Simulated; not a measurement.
# Sn: a two-dimensional strain map, part 2 of 2

The task, for Sn: map the energy over biaxial and axial strain.

DFT PBEsol, scalar-relativistic, plane waves, PAW.

### Step 10. p = 0.080, q = 0.000

input.yaml

```yaml
crystal:
  lattice:
    - [-1.71801, 1.71801, 2.91565]
    - [1.71801, -1.71801, 2.91565]
    - [1.71801, 1.71801, -2.91565]
  atoms:
    - { symbol: Sn, position: [0.0, 0.0, 0.0] }
basis:
  ecutwfc: 420
kpoints:
  mp_grid: { grid: [20, 20, 20] }
hamiltonian:
  xc: pbesol
scf:
  occupations: { method: gaussian, width: 0.15 }
output:
  forces: true
  stress: true
  eigenvalues: true
```

Standard output, cut to the lines that bear on the results:

```text
[...]
SCF converged after 6 iterations
Free energy (F): -5949.503349 eV
[...]
E sigma→0 (E₀):  -5949.499667 eV
Entropy (-TS):   -0.007366 eV (-7.366 meV/atom)
Fermi energy:    7.619168 eV
[...]
--- Forces (eV/Å), atoms counted from 1 ---
  atom   1  Sn     0.00000000     0.00000000     0.00000000
[...]
--- Stress (GPa, compression-positive) ---
       -7.563241      -0.000000      -0.000000
       -0.000000      -7.563241      -0.000000
        0.000000      -0.000000      -8.116662
  P = ⅓ Tr σ = -7.7477 GPa (-77.477 kbar)
--- Band table (eV; the first three rows and the last of 641) ---
  k-point 0: bands = ["-13.8705", "-13.8361", "-13.8082", "-13.8082", "-13.7552", "-2.0350", "13.0589", "13.6093", "13.6093", "17.7346", "18.1765"]
[...]
```

It took 6.7 s on 1 thread of an x86-64 CPU, shared host; peak memory 0.56 GiB.

### Step 11. At p = 0.080, q = 0.080

input.yaml: that of step 10 with these lines changed.

```diff
@@ -2,5 +2,5 @@
   lattice:
-    - [-1.71801, 1.71801, 2.91565]
-    - [1.71801, -1.71801, 2.91565]
-    - [1.71801, 1.71801, -2.91565]
+    - [-1.71801, 1.71801, 3.148902]
+    - [1.71801, -1.71801, 3.148902]
+    - [1.71801, 1.71801, -3.148902]
   atoms:
```

Standard output, cut to the lines that bear on the results:

```text
[...]
SCF converged after 6 iterations
Free energy (F): -5949.360590 eV
[...]
E sigma→0 (E₀):  -5949.356557 eV
Entropy (-TS):   -0.008066 eV (-8.066 meV/atom)
Fermi energy:    6.726832 eV
[...]
--- Forces (eV/Å), atoms counted from 1 ---
  atom   1  Sn     0.00000000     0.00000000     0.00000000
[...]
--- Stress (GPa, compression-positive) ---
       -8.121510      -0.000000       0.000000
       -0.000000      -8.121510       0.000000
        0.000000       0.000000      -8.449608
  P = ⅓ Tr σ = -8.2309 GPa (-82.309 kbar)
--- Band table (eV; the first three rows and the last of 641) ---
  k-point 0: bands = ["-14.7676", "-14.7499", "-14.7018", "-14.7018", "-14.6447", "-2.5344", "11.0829", "12.3568", "12.3568", "15.6244", "16.4229"]
[...]
```

Wall time 7.4 s (1 thread of an x86-64 CPU, shared host); peak memory 0.59 GiB.

### Step 12. p = -0.080, q = -0.040

input.yaml: that of step 11 with these lines changed.

```diff
@@ -2,5 +2,5 @@
   lattice:
-    - [-1.71801, 1.71801, 3.148902]
-    - [1.71801, -1.71801, 3.148902]
-    - [1.71801, 1.71801, -3.148902]
+    - [-1.46349, 1.46349, 2.799024]
+    - [1.46349, -1.46349, 2.799024]
+    - [1.46349, 1.46349, -2.799024]
   atoms:
```

Standard output, cut to the lines that bear on the results:

```text
Warning: RAYON_NUM_THREADS=1 ignored (pool sized by the plan → 1); use --threads N
[...]
[... 3 set-up lines as earlier in the session ...]
[...]
Crystal: 1 atoms, lattice volume = 23.980 Å³
Basis set: ecut = 420 eV, 461 PW (Γ), exchange–correlation on 48×48×48 points (8 copies of the dense FFT grid, shifted against one another)
Bands: 11, of which v1, the nominal top of the filled ones, is band 7 counted from 1 (6 counted from 0)
[... 1 set-up line as earlier in the session ...]
Space group: I4/mmm (ITA 139), of the structure as read, at distance tolerance 2.9e-5 Å
k-points: 641 of 8000
[...]
SCF iter   1: F=—  HF=-5949.627835 eV  |F-HF|=—  |Δ(HF+E_count)|=         —  Δρ=2.97e-3  dr2=1.24e-3  ethr=1.77e-3  ⟨swp⟩=5.0  Hψ=41356  notcnv=0
[...]
SCF iter   7: F=-5949.626624 eV  HF=-5949.626624 eV  |F-HF|=1.15e-8  |Δ(HF+E_count)|=   1.78e-7  Δρ=7.57e-6  dr2=8.68e-9  ethr=7.14e-10  ⟨swp⟩=6.1  Hψ=33476  notcnv=0
[...]
SCF converged after 7 iterations
Free energy (F): -5949.626624 eV
[...]
E sigma→0 (E₀):  -5949.623766 eV
Entropy (-TS):   -0.005716 eV (-5.716 meV/atom)
Fermi energy:    12.707748 eV
[...]
--- Forces (eV/Å), atoms counted from 1 ---
  atom   1  Sn     0.00000000     0.00000000    -0.00000000
[...]
--- Stress (GPa, compression-positive) ---
       11.538042       0.000000       0.000000
        0.000000      11.538042       0.000000
       -0.000000      -0.000000       2.705265
  P = ⅓ Tr σ = 8.5938 GPa (85.938 kbar)
--- Band table (eV; the first three rows and the last of 641) ---
  k-point 0: bands = ["-9.1795", "-8.9729", "-8.7741", "-8.7741", "-8.6327", "0.5258", "19.0999", "21.7220", "21.7220", "23.5418", "24.4297"]
[...]
```

Run time: 5.6 s. Hardware: 1 thread of an x86-64 CPU, shared host; peak memory 0.5 GiB.

### Step 13. At p = -0.080, q = 0.040

input.yaml: that of step 12 with these lines changed.

```diff
@@ -2,5 +2,5 @@
   lattice:
-    - [-1.46349, 1.46349, 2.799024]
-    - [1.46349, -1.46349, 2.799024]
-    - [1.46349, 1.46349, -2.799024]
+    - [-1.46349, 1.46349, 3.032276]
+    - [1.46349, -1.46349, 3.032276]
+    - [1.46349, 1.46349, -3.032276]
   atoms:
```

Standard output, cut to the lines that bear on the results:

```text
Warning: RAYON_NUM_THREADS=1 ignored (pool sized by the plan → 1); use --threads N
[...]
[... 3 set-up lines as earlier in the session ...]
[...]
Crystal: 1 atoms, lattice volume = 25.978 Å³
Basis set: ecut = 420 eV, 503 PW (Γ), exchange–correlation on 50×50×50 points (8 copies of the dense FFT grid, shifted against one another)
Bands: 11, of which v1, the nominal top of the filled ones, is band 7 counted from 1 (6 counted from 0)
[... 2 set-up lines as earlier in the session ...]
k-points: 641 of 8000
[...]
SCF iter   1: F=—  HF=-5949.625623 eV  |F-HF|=—  |Δ(HF+E_count)|=         —  Δρ=2.59e-3  dr2=1.22e-3  ethr=1.77e-3  ⟨swp⟩=5.0  Hψ=41580  notcnv=0
[...]
SCF iter   7: F=-5949.624210 eV  HF=-5949.624210 eV  |F-HF|=3.16e-8  |Δ(HF+E_count)|=   3.50e-7  Δρ=1.23e-5  dr2=2.39e-8  ethr=7.14e-10  ⟨swp⟩=3.8  Hψ=29011  notcnv=0
[...]
SCF converged after 7 iterations
Free energy (F): -5949.624210 eV
[...]
E sigma→0 (E₀):  -5949.621035 eV
Entropy (-TS):   -0.006349 eV (-6.349 meV/atom)
Fermi energy:    11.385264 eV
[...]
--- Forces (eV/Å), atoms counted from 1 ---
  atom   1  Sn     0.00000000    -0.00000000    -0.00000000
[...]
--- Stress (GPa, compression-positive) ---
        7.142587      -0.000000      -0.000000
       -0.000000       7.142587       0.000000
       -0.000000      -0.000000      -2.477904
  P = ⅓ Tr σ = 3.9358 GPa (39.358 kbar)
--- Band table (eV; the first three rows and the last of 641) ---
  k-point 0: bands = ["-10.4584", "-10.2637", "-10.0263", "-10.0263", "-9.8985", "-0.2020", "15.7920", "19.9595", "19.9935", "19.9935", "23.5446"]
[...]
```

Wall time 6.8 s (1 thread of an x86-64 CPU, shared host); peak memory 0.52 GiB.

### Step 14. Point p = -0.040, q = -0.080

input.yaml: that of step 13 with these lines changed.

```diff
@@ -2,5 +2,5 @@
   lattice:
-    - [-1.46349, 1.46349, 3.032276]
-    - [1.46349, -1.46349, 3.032276]
-    - [1.46349, 1.46349, -3.032276]
+    - [-1.52712, 1.52712, 2.682398]
+    - [1.52712, -1.52712, 2.682398]
+    - [1.52712, 1.52712, -2.682398]
   atoms:
```

Standard output, cut to the lines that bear on the results:

```text
Warning: RAYON_NUM_THREADS=1 ignored (pool sized by the plan → 1); use --threads N
[...]
[... 3 set-up lines as earlier in the session ...]
[...]
Crystal: 1 atoms, lattice volume = 25.022 Å³
Basis set: ecut = 420 eV, 501 PW (Γ), exchange–correlation on 48×48×48 points (8 copies of the dense FFT grid, shifted against one another)
Bands: 11, of which v1, the nominal top of the filled ones, is band 7 counted from 1 (6 counted from 0)
[... 2 set-up lines as earlier in the session ...]
k-points: 641 of 8000
[...]
SCF iter   1: F=—  HF=-5949.718444 eV  |F-HF|=—  |Δ(HF+E_count)|=         —  Δρ=3.04e-3  dr2=1.34e-3  ethr=1.77e-3  ⟨swp⟩=5.0  Hψ=41219  notcnv=0
[...]
SCF iter   6: F=-5949.717243 eV  HF=-5949.717243 eV  |F-HF|=1.03e-8  |Δ(HF+E_count)|=   1.04e-6  Δρ=6.47e-6  dr2=1.08e-8  ethr=7.14e-10  ⟨swp⟩=4.3  Hψ=34197  notcnv=0
[...]
SCF converged after 6 iterations
Free energy (F): -5949.717243 eV
[...]
E sigma→0 (E₀):  -5949.714347 eV
Entropy (-TS):   -0.005794 eV (-5.794 meV/atom)
Fermi energy:    12.043593 eV
[...]
--- Forces (eV/Å), atoms counted from 1 ---
  atom   1  Sn    -0.00000000    -0.00000000    -0.00000000
[...]
--- Stress (GPa, compression-positive) ---
        5.327308      -0.000000      -0.000000
       -0.000000       5.327308       0.000000
       -0.000000       0.000000       1.517175
  P = ⅓ Tr σ = 4.0573 GPa (40.573 kbar)
--- Band table (eV; the first three rows and the last of 641) ---
  k-point 0: bands = ["-9.6870", "-9.5406", "-9.4497", "-9.4497", "-9.3274", "0.2170", "19.6260", "20.4939", "20.4939", "23.2255", "23.9115"]
[...]
```

Run time: 6.1 s. Hardware: 1 thread of an x86-64 CPU, shared host; peak memory 0.51 GiB.

### Step 15. Point p = -0.040, q = 0.000

input.yaml: that of step 14 with these lines changed.

```diff
@@ -2,5 +2,5 @@
   lattice:
-    - [-1.52712, 1.52712, 2.682398]
-    - [1.52712, -1.52712, 2.682398]
-    - [1.52712, 1.52712, -2.682398]
+    - [-1.52712, 1.52712, 2.91565]
+    - [1.52712, -1.52712, 2.91565]
+    - [1.52712, 1.52712, -2.91565]
   atoms:
```

Standard output, cut to the lines that bear on the results:

```text
[...]
SCF converged after 6 iterations
Free energy (F): -5949.701115 eV
[...]
E sigma→0 (E₀):  -5949.697928 eV
Entropy (-TS):   -0.006375 eV (-6.375 meV/atom)
Fermi energy:    10.691355 eV
[...]
--- Forces (eV/Å), atoms counted from 1 ---
  atom   1  Sn     0.00000000     0.00000000     0.00000000
[...]
--- Stress (GPa, compression-positive) ---
        1.365926       0.000000       0.000000
        0.000000       1.365926       0.000000
        0.000000       0.000000      -3.591292
  P = ⅓ Tr σ = -0.2865 GPa (-2.865 kbar)
--- Band table (eV; the first three rows and the last of 641) ---
  k-point 0: bands = ["-10.9679", "-10.8374", "-10.6967", "-10.6967", "-10.5892", "-0.4798", "16.3542", "18.6901", "18.6901", "20.8290", "22.2485"]
[...]
```

It took 6 s on 1 thread of an x86-64 CPU, shared host; peak memory 0.52 GiB.

### Step 16. At p = -0.040, q = 0.080

input.yaml: that of step 15 with these lines changed.

```diff
@@ -2,5 +2,5 @@
   lattice:
-    - [-1.52712, 1.52712, 2.91565]
-    - [1.52712, -1.52712, 2.91565]
-    - [1.52712, 1.52712, -2.91565]
+    - [-1.52712, 1.52712, 3.148902]
+    - [1.52712, -1.52712, 3.148902]
+    - [1.52712, 1.52712, -3.148902]
   atoms:
```

Standard output, cut to the lines that bear on the results:

```text
[...]
SCF converged after 6 iterations
Free energy (F): -5949.634151 eV
[...]
E sigma→0 (E₀):  -5949.630440 eV
Entropy (-TS):   -0.007422 eV (-7.422 meV/atom)
Fermi energy:    9.567396 eV
[...]
--- Forces (eV/Å), atoms counted from 1 ---
  atom   1  Sn     0.00000000     0.00000000     0.00000000
[...]
--- Stress (GPa, compression-positive) ---
       -0.953916       0.000000      -0.000000
        0.000000      -0.953916      -0.000000
       -0.000000       0.000000      -5.867338
  P = ⅓ Tr σ = -2.5917 GPa (-25.917 kbar)
--- Band table (eV; the first three rows and the last of 641) ---
  k-point 0: bands = ["-12.0674", "-11.9500", "-11.7836", "-11.7836", "-11.6801", "-1.1150", "13.5813", "17.2102", "17.2102", "17.6843", "20.8668"]
[...]
```

Wall time 7.9 s (1 thread of an x86-64 CPU, shared host); peak memory 0.53 GiB.

### Step 17. All points together

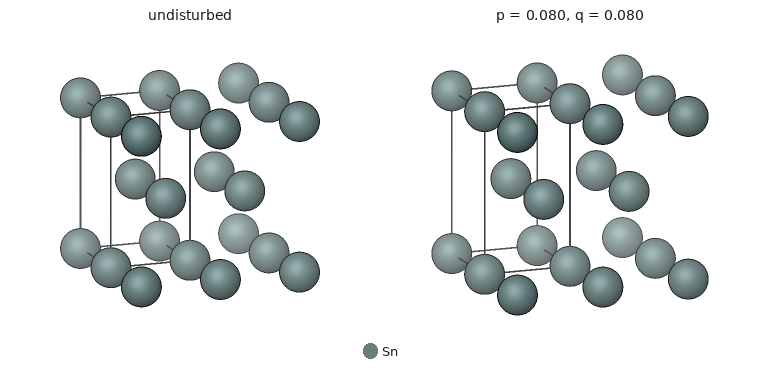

The undisturbed cell and the costliest point of the scan, at one scale, with neighbouring cells.

Energy above the undisturbed cell in meV/atom; points alike by symmetry are filled in, and a dash was not computed:

| p \ q | -0.080 | -0.040 | 0.000 | 0.040 | 0.080 |
| --- | --- | --- | --- | --- | --- |
| -0.080 | 88.3 | 57.5 | 51.1 | 60.0 | 80.2 |
| -0.040 | -33.1 | – | -17.0 | – | 50.0 |
| 0.000 | -60.5 | – | 0.0 | – | 97.2 |
| 0.040 | – | – | – | – | – |
| 0.080 | 51.5 | – | 180.8 | – | 323.6 |

Pressure in GPa:

```
 p \ q  -0.080  -0.040  0.000  0.040  0.080
-0.080    12.1     8.6    5.9    3.9    2.4
-0.040     4.1       –   -0.3      –   -2.6
 0.000    -1.2       –   -4.1      –   -5.6
 0.040       –       –      –      –      –
 0.080    -6.5       –   -7.7      –   -8.2
```

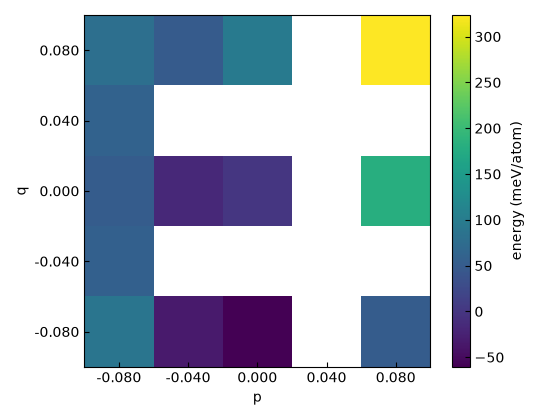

The energy map; blank cells were not computed.

### Step 18. Outcome

The summary covers parts 1 to 2.

```
                         quantity                                      value
                    highest point  323.6 meV/atom at (p, q) = (0.080, 0.080)
lowest point away from the origin          -60.5 meV/atom at (0.000, -0.080)
```

**Reading.** Of the points run, the lowest is (0.000, -0.080), 60.5 meV/atom below the undisturbed cell, which was taken as given and not relaxed at this level. At |p| = |q| = 0.080, points where p and q have the same sign cost 205.9 meV/atom on average, those of opposite sign 65.9: stretching in the plane is cheaper with a contraction along z.
